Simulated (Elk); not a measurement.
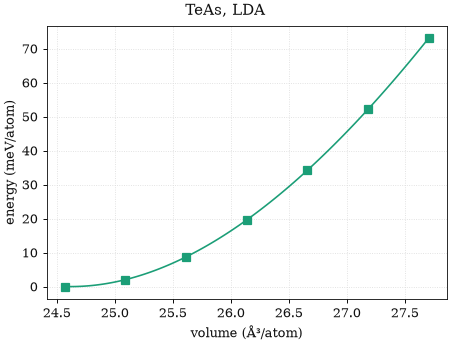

Caption: Energy against volume for TeAs, space group Fm-3m (No. 225).

A third-order Birch–Murnaghan fit gives V0 = 24.62 Å³/atom, B0 = 74.7 GPa and B′ = 4.3. The energy rises from 0.02 meV/atom at volume 24.57 Å³/atom to 73.05 meV/atom at 27.70 Å³/atom.

Computed with Elk 11.2.3 (patched build): all-electron LAPW DFT, no spin polarisation; energies at scaled volumes of the given cell, shape and fractions fixed, counted from the fit's minimum, third-order Birch-Murnaghan fit. Level: LDA.

```csv
setting,value
k mesh,8×8×8
occupations,Fermi–Dirac
smearing width,0.05 eV
potentials,APW+lo converged
program settings,rgkmax 10
```

Starting cell:
```
CELL_PARAMETERS angstrom
0.00000 2.96767 2.96767
2.96767 0.00000 2.96767
2.96767 2.96767 0.00000
ATOMIC_POSITIONS crystal
Te 0.50000 0.50000 0.50000
As 0.00000 0.00000 0.00000
```

Note: the fit and the printed pressures don't fully agree, or the minimum lies near the end of the range.

Cost: the LDA equation of state behind this (2 atoms in its input) needed 4.7 min of wall time on 2 threads of Arm Neoverse V1. Launch command: `OMP_NUM_THREADS=2 elk`. The host was shared with other jobs, which can slow a run.
